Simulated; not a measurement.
# MgH2 (P4_2/mnm): G0W0 under other settings

A base run on MgH2 (P4_2/mnm), then changed inputs.

Program: an electronic-structure code. Level of theory: G0W0 on PBE, plane waves, PAW; PAW set soft_1. Results are calculated unless marked as measured.

## (1) Starting point

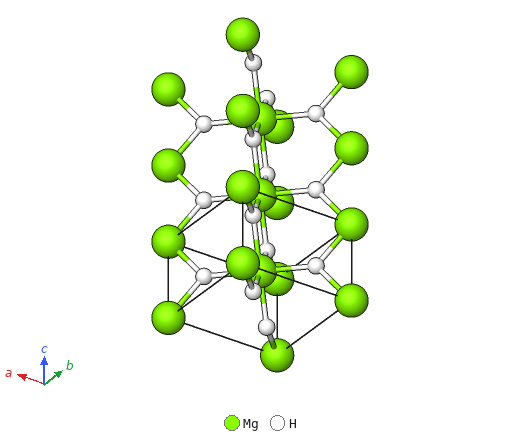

The starting structure, seen from a free direction (magnesium green, hydrogen white). 1×1×3 cells are drawn. Some periodic images of atoms are drawn too.

The cell and positions come from the Crystallography Open Database and are kept as given unless a step says otherwise.

## (2) The base run: 4×4×4 mesh, 139 empty bands, screening to 100 eV, PAW set soft_1 files

Now the one-shot GW correction: screening in the RPA, then the self-energy of the levels asked for. This step takes PAW set soft_1 files.

input.yaml

```yaml
crystal:
  lattice:
    - [4.5168, 0.0, 0.0]
    - [0.0, 4.5168, 0.0]
    - [0.0, 0.0, 3.0205]
  atoms:
    - { symbol: Mg, position: [0.0, 0.0, 0.0] }
    - { symbol: Mg, position: [0.5, 0.5, 0.5] }
    - { symbol: H, position: [0.306, 0.306, 0.0] }
    - { symbol: H, position: [0.194, 0.806, 0.5] }
    - { symbol: H, position: [0.694, 0.694, 0.0] }
    - { symbol: H, position: [0.806, 0.194, 0.5] }
kpoints:
  mp_grid: { grid: [4, 4, 4] }
hamiltonian:
  xc: pbe
  pseudopotentials: { kind: paw, paw: { folder: soft_1 } }
scf:
  occupations: { method: fixed }
gw:
  n_empty_bands: 139
  ecut_chi: 100
  qp_bands: [v2, c2]
  qp_kpoints: band_edges
  screening: { model: contour_deformation }
```

On the command line:

```console
> dft run input.yaml --threads 2 --pin off --max-ram 92160MiB --backend cuda --events-out ev --progress --plain --runs-dir out --devices 1 --max-vram 13GiB
```

Numbers of over 12 decimals in the logs are rounded to 6 here.

The log of the run:

```text
GPUs: using 1 of 1 available (devices: 1).
Engine: dft, x86_64-unknown-linux-gnu
Pseudopotentials: kind: paw
Pseudopotential: Mg, paw, valence charge 10, recommended cutoff 420 eV (normal), soft_1/Mg.paw
Pseudopotential: H, paw, valence charge 1, recommended cutoff 420 eV (normal), soft_1/H.paw
Functional definition: PBE
  parameter kappa = 0.804
  parameter beta = 0.066725
  exchange = pbe_x(kappa = kappa, mu = beta*pi^2/3)
  correlation = pbe_c(beta = beta)
device memory: the entry about to start is reckoned to put 0.6 GiB on a device that reports 32.3 GiB free (of which the cap on the GPU budget leaves the run 13.0 GiB)
GPU FFT provider: cuFFT
GPU libraries: cuBLAS 13.8.2, cuFFT 12.4.0, cuSOLVER 12.3.4
Crystal: 6 atoms, lattice volume = 61.623 Å³
Basis set: ecut = 420 eV, 1195 PW (Γ)
Bands: 18, of which v1, the nominal top of the filled ones, is band 12 counted from 1 (11 counted from 0)
Symmetry: 16 space group operations
Space group: P42/mnm (ITA 136), of the structure as read, at distance tolerance 3.9e-5 Å
k-points: 18 of 64
Non-local potential: Mg, projectors of the file, l = 0: 3, l = 1: 2, l = 2: 1
Non-local potential: H, projectors of the file, l = 0: 2, l = 1: 1
PAW form: soft (Blöchl's): semilocal exchange-correlation on the pseudo side does not see the compensation charge
PAW one-centre angular grid: Mg, 110 points (default); XC on 64 Gauss nodes
PAW one-centre angular grid: H, 110 points (default); XC on 64 Gauss nodes
Initial density: superposition of atomic densities (chi_scale 0.1, normalization cell, long waves kept (reshape's long-wave potential 0.00 eV rms))
Initial wavefunctions: pseudopotential atomic-orbital guess
GPU buffer pool allocated for 24576 grid points (all kernels)
GPU transforms: local potential and band sums: pruned to the plane-wave sphere, on 32×32×24
Functional: x = pbe(κ = 0.804, μ = 0.219515), c = pbe(β = 0.066725)
SCF iter   1: F=—  HF=-3913.214379 eV  |F-HF|=—  |Δ(HF+E_count)|=         —  Δρ=7.79e-2  dr2=3.29e0  ethr=3.10e-3  ⟨swp⟩=4.7  Hψ=1430  notcnv=0  defer=46
preconditioner: auto → none  [insulator: Δε(μ)=4.772 eV  Ē_g=10.553 eV  n_scr=10 (ndim 8)  ℏωp=13.4 eV  f_vac=0.000  ε∞_Penn≈2.6]
SCF iter   2: F=—  HF=-3912.268670 eV  |F-HF|=—  |Δ(HF+E_count)|=   9.46e-1  Δρ=2.51e-2  dr2=3.70e-1  ethr=3.10e-3  ⟨swp⟩=2.0  Hψ=590  notcnv=0  defer=56
SCF iter   3: F=—  HF=-3912.181049 eV  |F-HF|=—  |Δ(HF+E_count)|=   8.76e-2  Δρ=2.46e-3  dr2=1.40e-3  ethr=1.54e-3  ⟨swp⟩=2.0  Hψ=398  notcnv=0  defer=70
SCF iter   4: F=—  HF=-3912.183444 eV  |F-HF|=—  |Δ(HF+E_count)|=   2.40e-3  Δρ=3.67e-4  dr2=3.64e-5  ethr=5.85e-6  ⟨swp⟩=2.1  Hψ=398  notcnv=0  defer=72
[...]
E_xc         = -89.823448
  E_vxc        = -115.918097  (∫ρ·V_xc dr)
  E_paw        = -604.553426  (= ΣΔE_a)
  E_vpaw       = -90.314241  (= ΣTr[D̂ρ^β])
  E_aug_tail   = -0.005116  (compensation charges beyond the density's cutoff)
  E_ewald      = -1419.135044
  E_smearing   = -0.000000  (= −TS)
  E_closure    = -0.000000  (closes the sum)
  Σ components = -3912.183520   (vs F -3912.183520, Δ=0.00e0)
--- Band table (eV; the first three rows and the last of 18) ---
  k-point 0: bands = [... 8 lower, -4.6509, 0.3370, 0.3370, 1.2698, 6.5045, 6.8515, 10.8805, 10.8805, ... 2 higher]
  k-point 1: bands = [... 8 lower, -3.7296, 0.9089, 0.9089, 1.0535, 6.8958, 7.5295, 9.3479, 10.7221, ... 2 higher]
  k-point 2: bands = [... 8 lower, -1.2478, -1.2478, 1.6895, 1.6895, 8.0068, 8.0068, 8.5618, 8.5618, ... 2 higher]
  k-point 17: bands = [... 8 lower, -0.1318, -0.1318, 0.8360, 0.8360, 5.6151, 5.6151, 5.9435, 5.9435, ... 2 higher]
--- G₀W₀: contour deformation, 6 samples at zero and on the imaginary axis and 1 off it, 64 q-points, 139 empty bands' worth ---
  eigenvalues of the whole cell's RPA ε∞ on this k-mesh (on a slab, of 1 + 4πα/V) = 3.6496, 3.6551, 3.6551; static W/v taken at q = 0 is 0.273790
  bands read: the sum over 151 bands ends inside a degenerate multiplet in 11 slots, whose members it reads at an even weight; the widest, k=2: bands 151 to 152 (counted from 1) at 1/2 each
  gw.qp_kpoints: band_edges: 12 of 18 stored k-points solved, in 1 pass; an edge of the gap read off the rows below is read off those points alone
    valence top: of the k-points left out ik 1 came nearest to being solved in a further pass, in band 12 (counted from 1, as in the quasiparticle table): it holds the edge there only if its correction is more favourable than any solved in that band by at least 0.592 eV; those differ by 0.152 eV
    conduction bottom: of the k-points left out ik 1 came nearest to being solved in a further pass, in band 13 (counted from 1, as in the quasiparticle table): it holds the edge there only if its correction is more favourable than any solved in that band by at least 1.024 eV; those differ by 0.387 eV
    ik  band        ε_KS         Σx   Σc(E_QP)       V_xc       Z   E_QP_lin       E_QP  E_QP is
     0    11      0.3370   -15.4032     2.7332   -11.2530  0.7528    -1.1184    -1.0799  root
     0    12      1.2698   -15.0576     2.2097   -11.6033  0.7651     0.0014     0.0252  root
     0    13      6.5045    -2.9099    -3.5308    -6.8207  0.8187     6.8860     6.8844  root
     0    14      6.8515    -5.9855    -3.6054   -10.2560  0.8022     7.5215     7.5166  root
     2    11      1.6895   -15.4255     2.3306   -11.7602  0.7661     0.3282     0.3548  root
     2    12      1.6895   -15.4255     2.3306   -11.7602  0.7661     0.3282     0.3548  root
     2    13      8.0068    -5.6087    -4.0777   -10.4537  0.7955     8.7824     8.7740  root
     2    14      8.0068    -5.6087    -4.0777   -10.4537  0.7955     8.7824     8.7740  root
[...]
17    11      0.8360   -15.0747     2.5608   -11.1172  0.7591    -0.5943    -0.5606  root
    17    12      0.8360   -15.0747     2.5608   -11.1172  0.7591    -0.5943    -0.5606  root
    17    13      5.6151    -5.2607    -3.6244    -9.5221  0.8108     6.2563     6.2520  root
    17    14      5.6151    -5.2607    -3.6244    -9.5221  0.8108     6.2563     6.2520  root
[key lines of the parts left out:]
SCF converged after 6 iterations
Free energy (F): -3912.183520 eV
Fermi energy:    1.709112 eV
```

Elapsed: 12 s, on 1 × NVIDIA H100 80GB HBM3 (shared by 6 runs) with 2 threads of AMD EPYC 7R13 (Zen 3), shared host; peak memory 1.1 GiB.

The column dr2 measures how far the density is from self-consistency, as an energy; F and HF (Harris–Foulkes) agree once it is small.

Numbers from this step:

- bands summed: 151
- RPA ε∞ on this mesh (eigenvalues): 3.650, 3.655, 3.655
- plane waves in the screening matrix: 145
- q-points in the mesh: 64
- G0W0 gap on the mesh: 5.851 eV
- k of the valence top: 0, 0.25, 0
- k of the conduction bottom: -0.5, -0.5, -0.5
- starting gap on the mesh: 3.906 eV
- Z at the valence top: 0.7676
- Z at the conduction bottom: 0.8108
- least direct G0W0 gap on the computed points: 6.651 eV

The gap on the mesh goes from 3.91 eV to 5.85 eV, a correction of +1.95 eV. Between the two edge states, bare exchange in place of the xc potential would open the gap by 7.82 eV, and correlation takes back 5.87 eV.

## (3) Variant: potentials

Other atomic data (norm-conserving) test the pseudisation: the cutoff goes from 420 to 1142.88 eV, with the same valence electrons.

This step: G0W0 on PBE, plane waves, norm-conserving pseudopotentials.

input.yaml: that of step 2 with these lines changed.

```diff
@@ -16,3 +16,3 @@
   xc: pbe
-  pseudopotentials: { kind: paw, paw: { folder: soft_1 } }
+  pseudopotentials: { kind: nc }
 scf:
```

The log of the run:

```text
GPUs: using 1 of 1 available (devices: 1).
[...]
GPU FFT provider: cuFFT
GPU libraries: cuBLAS 13.8.2, cuFFT 12.4.0, cuSOLVER 12.3.4
Crystal: 6 atoms, lattice volume = 61.623 Å³
Basis set: ecut = 1142.878222 eV, 5425 PW (Γ)
Bands: 18, of which v1, the nominal top of the filled ones, is band 12 counted from 1 (11 counted from 0)
Symmetry: 16 space group operations
[...]
k-points: 18 of 64
[...]
GPU buffer pool allocated for 90000 grid points (all kernels)
[...]
SCF iter   1: F=—  HF=-3298.149726 eV  |F-HF|=—  |Δ(HF+E_count)|=         —  Δρ=7.93e-2  dr2=3.32e0  ethr=3.10e-3  ⟨swp⟩=4.7  Hψ=1458  notcnv=0  defer=69
[...]
SCF iter   6: F=-3297.069025 eV  HF=-3297.069025 eV  |F-HF|=1.52e-8  |Δ(HF+E_count)|=   1.30e-7  Δρ=1.18e-5  dr2=2.38e-8  ethr=4.17e-10  ⟨swp⟩=10.6  Hψ=1778  notcnv=0
SCF 1 converged in 6 iterations: F = -3297.069025 eV  dr2 = 2.38e-8
[...]
0    11      0.3266   -15.4030     2.7319   -11.2571  0.7530    -1.1258    -1.0874  root
     0    12      1.2586   -15.0590     2.2049   -11.6083  0.7652    -0.0112     0.0127  root
     0    13      6.4961    -2.9098    -3.5351    -6.8216  0.8188     6.8743     6.8728  root
     0    14      6.8401    -5.9686    -3.6146   -10.2355  0.8024     7.4972     7.4925  root
     2    11      1.6804   -15.4251     2.3288   -11.7630  0.7662     0.3206     0.3471  root
     2    12      1.6804   -15.4251     2.3288   -11.7630  0.7662     0.3206     0.3471  root
     2    13      7.9936    -5.5827    -4.0900   -10.4297  0.7957     8.7588     8.7506  root
     2    14      7.9936    -5.5827    -4.0900   -10.4297  0.7957     8.7588     8.7506  root
[...]
17    11      0.8267   -15.0738     2.5592   -11.1194  0.7593    -0.6021    -0.5685  root
    17    12      0.8267   -15.0738     2.5592   -11.1194  0.7593    -0.6021    -0.5685  root
    17    13      5.5989    -5.2496    -3.6361    -9.5137  0.8110     6.2310     6.2269  root
    17    14      5.5989    -5.2496    -3.6361    -9.5137  0.8110     6.2310     6.2269  root
[key lines of the parts left out:]
SCF converged after 6 iterations
Free energy (F): -3297.069025 eV
Fermi energy:    1.699623 eV
```

Run time: 14 s. Hardware: 1 × NVIDIA H100 80GB HBM3 (shared by 6 runs) with 2 threads; peak memory 1.3 GiB.

The G0W0 gap on the mesh is 5.835 eV.

Against the base:

```csv
setting,base,variant
files,PAW set soft_1,norm-conserving
```

```csv
quantity,variant,base
starting gap on the mesh,3.899,3.906
G0W0 gap on the mesh,5.835,5.851
least direct G0W0 gap on the computed points,6.638,6.651
Z at the valence top,0.768,0.768
Z at the conduction bottom,0.811,0.811
```

## (4) Variant: potentials

This step: G0W0 on PBE, plane waves, PAW.

input.yaml: that of step 3 with these lines changed.

```diff
@@ -16,3 +16,3 @@
   xc: pbe
-  pseudopotentials: { kind: nc }
+  pseudopotentials: { kind: paw, source: dft }
 scf:
```

The log of the run:

```text
GPUs: using 1 of 1 available (devices: 1).
[...]
GPU FFT provider: cuFFT
GPU libraries: cuBLAS 13.8.2, cuFFT 12.4.0, cuSOLVER 12.3.4
Crystal: 6 atoms, lattice volume = 61.623 Å³
Basis set: ecut = 800 eV, 3153 PW (Γ)
Bands: 18, of which v1, the nominal top of the filled ones, is band 12 counted from 1 (11 counted from 0)
Symmetry: 16 space group operations
[...]
k-points: 18 of 64
[...]
GPU buffer pool allocated for 60750 grid points (all kernels)
[...]
SCF iter   1: F=—  HF=-3913.311642 eV  |F-HF|=—  |Δ(HF+E_count)|=         —  Δρ=7.92e-2  dr2=3.31e0  ethr=3.10e-3  ⟨swp⟩=3.9  Hψ=1447  notcnv=0  defer=62
[...]
SCF iter   6: F=-3912.249171 eV  HF=-3912.249171 eV  |F-HF|=6.58e-9  |Δ(HF+E_count)|=   2.52e-7  Δρ=3.09e-6  dr2=4.76e-9  ethr=4.17e-10  ⟨swp⟩=8.4  Hψ=1455  notcnv=0
SCF 1 converged in 6 iterations: F = -3912.249171 eV  dr2 = 4.76e-9
[...]
0    11      0.3388   -15.4025     2.7319   -11.2564  0.7528    -1.1137    -1.0754  root
     0    12      1.2694   -15.0608     2.2087   -11.6092  0.7651     0.0028     0.0266  root
     0    13      6.5058    -2.9094    -3.5321    -6.8211  0.8187     6.8869     6.8853  root
     0    14      6.8520    -5.9677    -3.6037   -10.2356  0.8023     7.5210     7.5161  root
     2    11      1.6911   -15.4257     2.3293   -11.7629  0.7661     0.3311     0.3576  root
     2    12      1.6911   -15.4257     2.3293   -11.7629  0.7661     0.3311     0.3576  root
     2    13      8.0077    -5.5877    -4.0769   -10.4357  0.7956     8.7872     8.7787  root
     2    14      8.0077    -5.5877    -4.0769   -10.4357  0.7956     8.7872     8.7787  root
[...]
17    11      0.8375   -15.0743     2.5597   -11.1193  0.7591    -0.5915    -0.5578  root
    17    12      0.8375   -15.0743     2.5597   -11.1193  0.7591    -0.5915    -0.5578  root
    17    13      5.6125    -5.2516    -3.6239    -9.5169  0.8109     6.2583     6.2539  root
    17    14      5.6125    -5.2516    -3.6239    -9.5169  0.8109     6.2583     6.2539  root
[key lines of the parts left out:]
SCF converged after 6 iterations
Free energy (F): -3912.249171 eV
Fermi energy:    1.710286 eV
```

It took 24 s on 1 × NVIDIA H100 80GB HBM3 (shared by 6 runs) with 2 threads; peak memory 1.2 GiB; 36 s of CPU time.

The G0W0 gap on the mesh is 5.850 eV.

Against the base:

```csv
setting,base,variant
files,PAW set soft_1,hard PAW
```

```csv
quantity,variant,base
starting gap on the mesh,3.902,3.906
G0W0 gap on the mesh,5.850,5.851
least direct G0W0 gap on the computed points,6.651,6.651
Z at the valence top,0.768,0.768
Z at the conduction bottom,0.811,0.811
```

## (5) Variant: frequency model

A plasmon pole stands in for the full frequency dependence of the screening; this run shows what that costs in accuracy.

This step: G0W0 on PBE, plane waves, PAW; PAW set soft_1.

input.yaml: that of step 4 with these lines changed.

```diff
@@ -16,3 +16,3 @@
   xc: pbe
-  pseudopotentials: { kind: paw, source: dft }
+  pseudopotentials: { kind: paw, paw: { folder: soft_1 } }
 scf:
@@ -24,2 +24,2 @@
   qp_kpoints: band_edges
-  screening: { model: contour_deformation }
+  screening: { model: godby_needs }
```

The log of the run:

```text
GPUs: using 1 of 1 available (devices: 1).
[...]
GPU FFT provider: cuFFT
GPU libraries: cuBLAS 13.8.2, cuFFT 12.4.0, cuSOLVER 12.3.4
Crystal: 6 atoms, lattice volume = 61.623 Å³
Basis set: ecut = 420 eV, 1195 PW (Γ)
Bands: 18, of which v1, the nominal top of the filled ones, is band 12 counted from 1 (11 counted from 0)
Symmetry: 16 space group operations
[...]
k-points: 18 of 64
[...]
GPU buffer pool allocated for 24576 grid points (all kernels)
[...]
SCF iter   1: F=—  HF=-3913.214379 eV  |F-HF|=—  |Δ(HF+E_count)|=         —  Δρ=7.79e-2  dr2=3.29e0  ethr=3.10e-3  ⟨swp⟩=4.7  Hψ=1430  notcnv=0  defer=46
[...]
SCF iter   6: F=-3912.183520 eV  HF=-3912.183520 eV  |F-HF|=2.00e-11  |Δ(HF+E_count)|=   2.84e-7  Δρ=1.63e-6  dr2=8.72e-10  ethr=4.17e-10  ⟨swp⟩=8.2  Hψ=1519  notcnv=0
SCF 1 converged in 6 iterations: F = -3912.183520 eV  dr2 = 8.72e-10
[...]
0    11      0.3370   -15.4032     2.6769   -11.2530  0.7725    -1.1622    -1.1363  root
     0    12      1.2698   -15.0576     2.1908   -11.6033  0.7789    -0.0102     0.0064  root
     0    13      6.5045    -2.9099    -3.5442    -6.8207  0.8268     6.8720     6.8710  root
     0    14      6.8515    -5.9855    -3.5964   -10.2560  0.8118     7.5290     7.5256  root
     2    11      1.6895   -15.4255     2.3108   -11.7602  0.7793     0.3172     0.3350  root
     2    12      1.6895   -15.4255     2.3108   -11.7602  0.7793     0.3172     0.3350  root
     2    13      8.0068    -5.6087    -4.0594   -10.4537  0.8086     8.7977     8.7924  root
     2    14      8.0068    -5.6087    -4.0594   -10.4537  0.8086     8.7977     8.7924  root
[...]
17    11      0.8360   -15.0747     2.5193   -11.1172  0.7758    -0.6248    -0.6021  root
    17    12      0.8360   -15.0747     2.5193   -11.1172  0.7758    -0.6248    -0.6021  root
    17    13      5.6151    -5.2607    -3.6274    -9.5221  0.8188     6.2521     6.2491  root
    17    14      5.6151    -5.2607    -3.6274    -9.5221  0.8188     6.2521     6.2491  root
[key lines of the parts left out:]
SCF converged after 6 iterations
Free energy (F): -3912.183520 eV
Fermi energy:    1.709112 eV
```

Run time: 14 s. Hardware: 1 × NVIDIA H100 80GB HBM3 (shared by 6 runs) with 2 threads; peak memory 1.1 GiB; 19 s of CPU time.

The G0W0 gap on the mesh is 5.865 eV.

Against the base:

```csv
setting,base,variant
frequency model,contour deformation,plasmon pole
```

```csv
quantity,variant,base
starting gap on the mesh,3.906,3.906
G0W0 gap on the mesh,5.865,5.851
least direct G0W0 gap on the computed points,6.680,6.651
Z at the valence top,0.780,0.768
Z at the conduction bottom,0.819,0.811
```

## (6) Results

| Item | Value |
| --- | --- |
| base | 5.85 eV, 12 s |
| potentials | 5.83 eV, 14 s |
| potentials | 5.85 eV, 24 s |
| frequency model | 5.86 eV, 14 s |

In words: Potentials: the gap moves by −0.02 eV (the plane-wave cutoff goes from 420 to 1142.88 eV). Potentials: the gap moves by −0.001 eV and the time by a factor of 2.1 (the plane-wave cutoff goes from 420 to 800 eV). Frequency model: the gap moves by +0.01 eV. All runs here use a coarse mesh and modest cutoffs; they test settings and are not final values. The 4×4×4 mesh is coarse for this cell (its supercell is 12 Å along the shortest edge). The RPA ε∞ on it, from the PBE start, is 3.65 and 3.66; such meshes misread the long-range screening, most where the gap is narrow.

[Paths, hosts, dates, memory and timing lines, banners, echoed tables and standing remarks are left out of the program output.]

[Logs are printed without paths, hosts, clocks, repeated set-up lines and the standing remarks that a program may print on its own settings, such as how far it seeks lower states.]

[Runs of the session that timed out or met a known fault of the program may be left out.]

[Cells called generated may have been cut or substituted from an entry of the Crystallography Open Database or the Materials Project.]

[Hosts, paths, dates, database ids (printed as entryN), source tags and the programs' standing remarks are cut or masked in the printed files.]
